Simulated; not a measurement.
# V_Mg (−1) in a 54-atom cell of MgS (F-43m), part 2 of 2

How does the lattice of MgS (F-43m) respond to V_Mg at charge −1, and which states lie at the filling edge? The model is a cell of 54 host atoms with 1 Mg taken out.

Plane-wave PAW DFT, r2SCAN; relaxation and single points of a defect supercell at fixed charge in a uniform background.

So far: Set-up; Geometry, r2SCAN.

## (2) Geometry, r2SCAN (continued)

Level of this step: plane-wave PAW DFT, r2SCAN; relaxation of all atoms of a defect supercell at fixed charge in a uniform background; PAW set soft_1.

Step by step:

```csv
step,energy less that of the first step (eV),largest force component (eV/Å)
1,0.0000,0.7219
2,-0.5431,0.2769
3,-0.6158,0.0713
4,-0.6208,0.0356
5,-0.6224,0.0141
6,-0.6229,0.0093
```

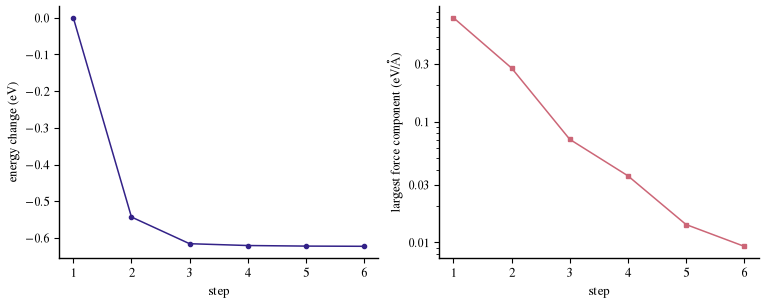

Energy and largest force along the relaxation.

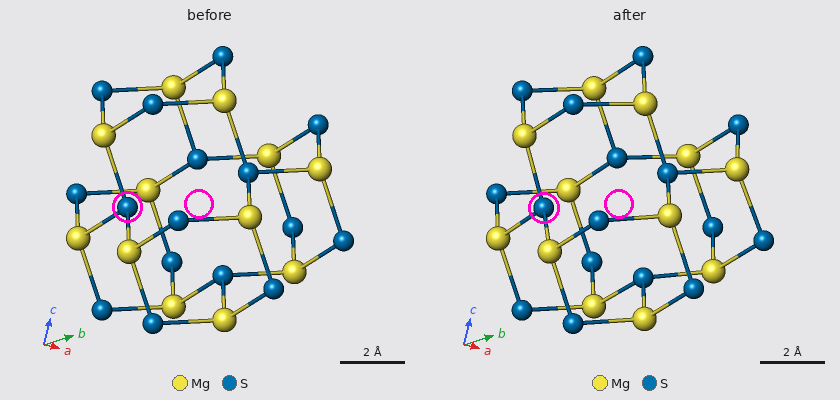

Before and after: the atoms that start within 5 Å of the centre. S30, which moves most, is ringed if it is among them. A ring with no atom in it marks the empty centre.

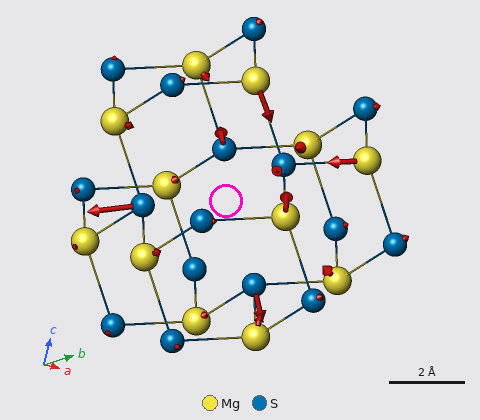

Displacements in the relaxation from the typed sites near the centre, exaggerated, the mean shift taken out; the longest in the cell stands for 0.13 Å. A ring marks the centre wherever it is empty.

The atoms that moved most (Å, from the sites as typed, ahead of the random displacement, the mean shift of all atoms taken out):

```csv
atom,dx,dy,dz,length
S30,-0.080,0.054,-0.080,0.125
Mg52,0.053,-0.058,-0.049,0.093
Mg31,-0.049,-0.057,0.052,0.092
Mg23,-0.048,0.047,-0.049,0.083
S34,-0.050,-0.041,0.040,0.076
S18,0.040,-0.039,-0.048,0.074
Mg5,-0.019,0.038,0.004,0.042
Mg21,0.004,0.037,-0.019,0.042
```

The largest force component ends at 0.0093 eV/Å, within the tolerance of 0.02 eV/Å. The energy fell by 0.62 eV, counted from the randomly displaced start.

The atoms nearest to the centre after the run:

```csv
atom,distance (Å)
S35,2.413
S18,2.526
S34,2.529
S30,2.577
Mg52,3.928
Mg31,3.928
Mg23,3.935
Mg5,3.964
Mg21,3.965
Mg13,3.976
Mg50,3.978
Mg25,3.981
Mg46,3.982
Mg17,3.988
Mg33,3.991
Mg29,4.018
```

## (3) Levels and charges at this geometry

Defect states can disperse in a cell of this size, so the energy is taken again at a 2×2×2 shifted mesh, on the relaxed structure. This run also reports how far each state near the gap is spread, and the spin density at the nuclei.

The sampling is now a 2×2×2 shifted mesh.

qm1_M1.point/input.yaml reads:

```yaml
crystal:
  checkpoint: "../qm1_M1.relax_smeared.run"
  host: checkpoint
total_charge: -1
basis:
  ecutwfc: 500
  xc_grid: 2
hamiltonian:
  xc: r2scan
  pseudopotentials: { kind: paw, paw: { folder: soft_1 } }
kpoints:
  mp_grid: { grid: [2, 2, 2], shift: [0.5, 0.5, 0.5] }
magnetization:
  spin_polarized: true
  initial_magnetization: 1
  spin_locking: { lock_magnetization: hard }
scf:
  occupations: { method: fermi_dirac, width: 0.01 }
  max_iter: 60
output:
  forces: true
  eigenvalues: true
  charged_corrections:
    epsilon: 4.14
    static_epsilon: 6.73
    defect_position: [0.333333, 0.666667, 0.666667]
  eigenstates: { localisation: true }
  populations: true
  efg: {}
checkpoint:
  read: "../qm1_M1.relax_smeared.run"
  write: "../qm1_M1.point.run"
  compress: false
  write_wavefunctions: false
  write_every: 100000
```

The run is started by

```sh
$ dft run input.yaml --threads 4 --pin off --max-ram 15073MiB --backend cpu --events-out ev --progress --plain --runs-dir out
```

Numbers of over 12 decimals in the logs are rounded to 6 here.

What it wrote:

```text
[...]
crystal.checkpoint: the structure is that of <dir>, a `relax` run, at its step 6: its result, under r2scan at a charge of -1 e; 53 atoms read, 0 with a starting moment; crystal.structure_sha256 for this input is
[...]
Crystal: 53 atoms, lattice volume = 1226.153 Å³
Basis set: ecut = 500 eV, 30923 PW (Γ), exchange–correlation on 180×180×180 points (8 copies of the dense FFT grid, shifted against one another)
Bands: 265, of which v1, the nominal top of the filled ones, is band 212 counted from 1 (211 counted from 0)
Symmetry: 1 space group operations
[...]
k-points: 4 of 8 (time reversal used)
[...]
Stability of the state it starts from, as read at its close in the collinear treatment: not read, because the mixer in use, unlike msr1, does not test its closes by its own steps (another_mixer); its run was given moments
Starting moments: Σ|m| = 1 μB on 53 of 53 sites; this step starts from the density that it was given
[...]
SCF iter   1: F=—  HF=-74622.305918 eV  |F-HF|=—  |Δ(HF+E_count)|=         —  Δρ=4.39e-3 (↑4.56e-4 ↓4.39e-3)  dr2=8.43e-1  dr2_τ=4.25e-3  dr2_m=5.43e-2  M=1.000 μB ∫|m|=1.143 μB  β_m=1.20  ethr=1.99e-4  ⟨swp⟩=9.8  Hψ=14421  notcnv=0  defer=5
[...]
spin=Collinear: Kerker preconditioning applied to the charge; magnetization (m = ρ↑ − ρ↓) channel mixes plain (no charge-response kernel on spin).
SCF iter   2: F=—  HF=-74622.429896 eV  |F-HF|=—  |Δ(HF+E_count)|=   1.24e-1  Δρ=5.15e-3 (↑1.69e-3 ↓5.15e-3)  dr2=2.26e0  dr2_τ=2.57e-3  dr2_m=3.55e-2  M=1.000 μB ∫|m|=1.151 μB  β_m=1.20  ethr=1.99e-4  ⟨swp⟩=2.6  Hψ=3319  notcnv=0  defer=71  κ⁻¹=1.0e0(r=1)
[...]
SCF iter  19: F=-74622.278471 eV  HF=-74622.278471 eV  |F-HF|=1.20e-8  |Δ(HF+E_count)|=   2.07e-9  Δρ=3.16e-7 (↑2.59e-7 ↓3.16e-7)  dr2=3.98e-9  dr2_τ=3.35e-11  dr2_m=2.36e-10  M=1.000 μB ∫|m|=1.111 μB  ethr=5.71e-12  ⟨swp⟩=3.8  Hψ=5132  notcnv=0
SCF 1 converged in 19 iterations: F = -74622.278471 eV  dr2 = 3.98e-9
[...]
this state was not tested for a lower state beside it, because the mixer in use, unlike msr1, does not test its closes by its own steps (another_mixer; see scf.mixing.algorithm and scf.lower_state_search)
SCF converged after 19 iterations
Magnetization: 1.0000 μB (212.0000 up, 211.0000 down)
Absolute magnetization: 1.1097 μB (∫|ρ↑−ρ↓|, with the PAW one-centre terms)
[...]
Per-site moments (μB) at R_I (Å): [(1.453671781758207e-6, 1.009168), (-3.992311174956888e-5, 1.013235), (7.85242031476991e-6, 1.009632), [... 50 left out ...]
Free energy (F): -74622.278471 eV
[...]
Internal energy: -74622.268731 eV  (E = F + TS)
E sigma→0 (E₀):  -74622.273601 eV
Entropy (-TS):   -0.009740 eV (-0.184 meV/atom)
Fermi energy:    3.407755 (↑ 5.132034, ↓ 3.407755) eV
[...]
--- Forces (eV/Å), atoms counted from 1 ---
  atom   1  Mg     0.01501056     0.00404693     0.00604970
  atom   2  S     -0.01254910    -0.00724515    -0.00728222
  [... 2 atoms left out ...]
  atom   5  Mg    -0.00061088    -0.00149305    -0.02329114
  [... 7 atoms left out ...]
  atom  13  Mg    -0.00983581    -0.00722659     0.00759058
  [... 4 atoms left out ...]
  atom  18  S     -0.01650439     0.00562181     0.00838622
  [... 2 atoms left out ...]
  atom  21  Mg    -0.02417065    -0.00121956    -0.00119162
  [... 1 atom left out ...]
  atom  23  Mg     0.04627648    -0.06683569     0.04563872
  [... 6 atoms left out ...]
  atom  30  S      0.03638394    -0.01125694     0.03492300
  atom  31  Mg     0.04088404     0.04675603    -0.05514079
  [... 2 atoms left out ...]
  atom  34  S      0.00761150     0.00701845    -0.01666410
  atom  35  S     -0.03101809    -0.00178870    -0.02894452
  [... 16 atoms left out ...]
  atom  52  Mg    -0.05461273     0.04723585     0.04066156
  [... 1 atom left out ...]
  max |Σ_I F_I| component: 1.26e-2 eV/Å
--- PAW observables at the nuclei: V_zz in 10²¹ V/m², potentials from the cell's mean, atoms counted from 1 ---
  [... 8 lines on atoms farther from the defect left out ...]
  atom   5  Mg V_zz =    -0.597253   η = 0.3407   by run symmetry: allowed
            electrostatic potential = -1099.362764 V   contact ρ = 7812.694587 e/Å³   contact ρ_s (e/Å³): all electrons -0.035794, valence -0.034041
  [... 14 lines on atoms farther from the defect left out ...]
  atom  13  Mg V_zz =    -0.574659   η = 0.2348   by run symmetry: allowed
[...]
atom  18  S  V_zz =    +4.148126   η = 0.0538   by run symmetry: allowed
[...]
atom  21  Mg V_zz =    -0.595411   η = 0.3442   by run symmetry: allowed
[...]
atom  23  Mg V_zz =    -1.044045   η = 0.0846   by run symmetry: allowed
[...]
atom  30  S  V_zz =    +5.129761   η = 0.0619   by run symmetry: allowed
[...]
atom  31  Mg V_zz =    -1.041237   η = 0.0686   by run symmetry: allowed
[...]
atom  34  S  V_zz =    +4.198988   η = 0.0528   by run symmetry: allowed
[...]
atom  35  S  V_zz =    -1.252078   η = 0.0113   by run symmetry: allowed
[...]
atom  52  Mg V_zz =    -1.041667   η = 0.0668   by run symmetry: allowed
[...]
--- Charged-cell corrections in eV (Makov–Payne, q = -1.000 e, ε = 4.140 of the electrons, 6.730 with the ions) ---
[...]
E_corr1          = +0.469295  (monopole, q²α_M/2εL)
  F Makov-Payne    = n/a  (the rows are of the electrons' constant alone; dft place-levels tells what screens the charge)
[...]
--- Band table (eV; the first three rows and the last of 8) ---
[...]
[... further k-points left out ...]
--- Löwdin populations: 53 sites ---
  site symbol       q [e]    m [muB]
     0     Mg      8.5689     0.0000
     1      S      7.3254    -0.0000
  [... 2 atoms left out ...]
     4     Mg      8.5676    -0.0023
  [... 7 atoms left out ...]
    12     Mg      8.5674    -0.0022
  [... 4 atoms left out ...]
    17      S      7.1573     0.2633
  [... 2 atoms left out ...]
    20     Mg      8.5675    -0.0023
  [... 1 atom left out ...]
    22     Mg      8.5704    -0.0008
  [... 6 atoms left out ...]
    29      S      7.1392     0.2981
    30     Mg      8.5703    -0.0006
  [... 2 atoms left out ...]
    33      S      7.1565     0.2650
    34      S      7.2613     0.0840
  [... 16 atoms left out ...]
    51     Mg      8.5703    -0.0006
  [... 1 atom left out ...]
  spilling = 0.007351 (of n_electrons = 423.000000)
```

It took 6.6 min on 4 threads of Arm Neoverse V2, shared host; peak memory 8.1 GiB.

Under r2SCAN at a 2×2×2 shifted mesh the largest force component on this structure is 0.07 eV/Å.

From eigenstates.tsv, first k-point; energies on the run's zero. The participation number counts the atoms that a state is spread over, of 53; bands count from 0.

```csv
spin,band,energy (eV),occupation,participation,largest share on,share
down,204,2.432,1.00,16.0,S30,0.14
down,205,2.483,1.00,20.2,S45,0.10
down,206,2.486,1.00,17.9,S4,0.12
down,207,2.594,1.00,8.3,S35,0.30
down,208,2.594,1.00,8.2,S35,0.30
down,209,3.301,1.00,2.8,S35,0.58
down,210,3.428,0.11,3.5,S18,0.39
down,211,3.439,0.04,3.5,S30,0.50
down,212,7.114,0.00,51.3,Mg7,0.02
down,213,7.583,0.00,47.6,Mg3,0.03
down,214,7.586,0.00,48.2,Mg7,0.03
up,206,2.450,1.00,21.4,S4,0.10
up,207,2.562,1.00,9.6,S35,0.26
up,208,2.564,1.00,9.5,S35,0.27
up,209,2.920,1.00,4.6,S30,0.42
up,210,2.955,1.00,4.4,S18,0.34
up,211,3.103,1.00,2.4,S35,0.64
up,212,7.104,0.00,51.4,Mg48,0.02
up,213,7.578,0.00,47.8,Mg3,0.03
up,214,7.581,0.00,48.2,Mg7,0.03
up,215,7.582,0.00,48.2,Mg44,0.03
up,216,7.992,0.00,45.5,Mg48,0.04
```

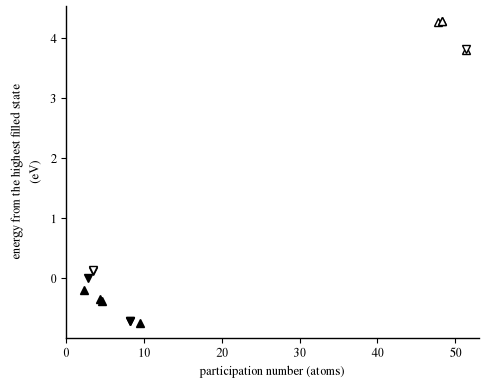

States next to the filling edge at the first k-point: energy against spread. Filled marks are occupied, open marks empty; triangles up and down are the spins.

Valence electrons by atom (Löwdin), nearest atoms first, with the excess over far atoms of the same element, which can also hold differences between inequivalent host sites (the log counts sites from 0):

```csv
atom,distance from the centre (Å),electrons,excess
S35,2.41,7.261,-0.057
S18,2.53,7.157,-0.161
S34,2.53,7.156,-0.162
S30,2.58,7.139,-0.179
Mg52,3.93,8.570,0.002
Mg31,3.93,8.570,0.002
Mg23,3.93,8.570,0.002
Mg5,3.96,8.568,-0.001
```

The largest moments in the atoms' spheres: S30 0.18, S34 0.16, S18 0.16, S35 0.05, S20 0.02, S41 0.02 μB.

Contact couplings A = (2/3) μ0 ge μB gN μN ρs / (2S h), for each element's most abundant magnetic isotope:

```csv
atom,isotope,distance from the centre (Å),contact spin density (e/Å³),A (MHz)
S30,33S,2.58,0.498,25.4
S34,33S,2.53,0.468,23.8
S18,33S,2.53,0.467,23.8
S35,33S,2.41,0.158,8.0
S20,33S,6.16,0.0494,2.5
S41,33S,6.16,0.0491,2.5
S49,33S,6.17,0.0422,2.1
Mg46,25Mg,3.98,-0.0409,1.7
Mg25,25Mg,3.98,-0.0408,1.7
Mg29,25Mg,4.02,-0.0368,1.5
```

From the caveats of place-levels on the r2SCAN run of this state at a 2×2×2 shifted mesh, each cut to its opening words:

- charge −1 (1 μB): its alignment with the host at atomic sites is doubtful: the mean over the far sites moves by +0.0502 eV from their farther parts to their nearer, more than [...]
- charge −1 (1 μB): flagged: stability check not made

## (4) Summary of results

| Property | Result |
| --- | --- |
| charge | −1 |
| total moment | 1.00 μB, locked in the input |
| energy gained in the first finished relaxation of this state as set up | 0.62 eV, from the randomly displaced start |
| largest displacement from the ideal sites | 0.13 Å |
| atoms nearest to the centre | S 2.41, S 2.53, S 2.53, S 2.58, Mg 3.93, Mg 3.93, Mg 3.93, Mg 3.96, Mg 3.96, Mg 3.98, Mg 3.98, Mg 3.98, Mg 3.98, Mg 3.99 Å |
| correction by place-levels, image charge and alignment (r2SCAN) | 0.49 eV |
| states at the filling edge | filled in part |
| largest moment in an atom's sphere | 0.18 μB on S30 |

What this shows: At charge −1 the cell relaxes by 0.62 eV from its start (a figure that depends in part on that start) in its first finished relaxation; after the last one (r2SCAN) atoms stand up to 0.13 Å from the ideal sites. place-levels (r2SCAN) holds charge −1 at 1 μB, and puts (0/−1) at 0.95 eV and (−1/−2) at 1.68 eV above the valence top, with a gap of 4.14 eV. The energy fell by 0.623 eV from the randomly displaced start; against the sites as typed, S30 ends farthest off, by 0.13 Å, once the mean shift is taken out. Against a neutral run at the same places, place-levels reads the difference in charge as narrow (1.54 Å where it is widest against the cell, wide from 1.70 Å); the carrier so read can be that of either run. Under r2SCAN at a 2×2×2 shifted mesh, some levels at the filling edge are filled in part, under a smearing of 0.01 eV. Fixed occupations did not converge here, and a width of 0.01 eV did. Limits: r2SCAN makes the gap too small and tends to spread out bound carriers.

[Logs are printed without paths, hosts, clocks, repeated set-up lines and the standing remarks that a program may print on its own settings, such as how far it seeks lower states.]

[Hosts, paths, dates, database ids (printed as entryN), source tags and the programs' standing remarks are cut or masked in the printed files.]

[A defect's name tells the site on which it was built; relaxed atoms can leave that site.]

[For some hosts the program warned that the k-mesh of the response run may be too coarse for force constants and the static dielectric constant; such warnings are not shown here.]
